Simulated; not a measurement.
# Neighbours in CsLiMoO₄, shell by shell

CsLiMoO₄, cubic, space group F4̄3m (No. 216); a = 8.404 Å. The picture shows the structure after relaxing cell and atoms with PBEsol.

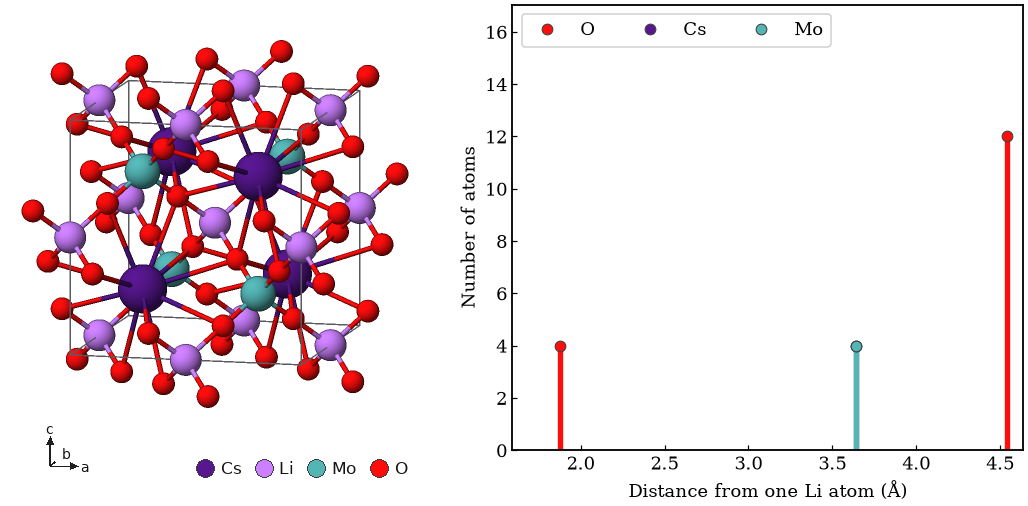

Counting outward from one Li, the atoms come in shells: 4 O at 1.87 Å, 4 Cs at 3.64 Å, 4 Mo at 3.64 Å and 12 O at 4.54 Å. A pair distribution function has its peaks at these distances, each broadened by the atoms' motion.

| distance (Å) | element | atoms |
| --- | --- | --- |
| 1.875 | O | 4 |
| 3.639 | Cs | 4 |
| 3.639 | Mo | 4 |
| 4.542 | O | 12 |

The run says nothing on whether this crystal structure is the stable one.

Run time: 6 s on 8 threads of Arm Neoverse N1, shared host (cell relaxation, PBEsol, CsLiMoO4, 7 atoms, k-mesh 4×4×4, cutoff 420 eV).
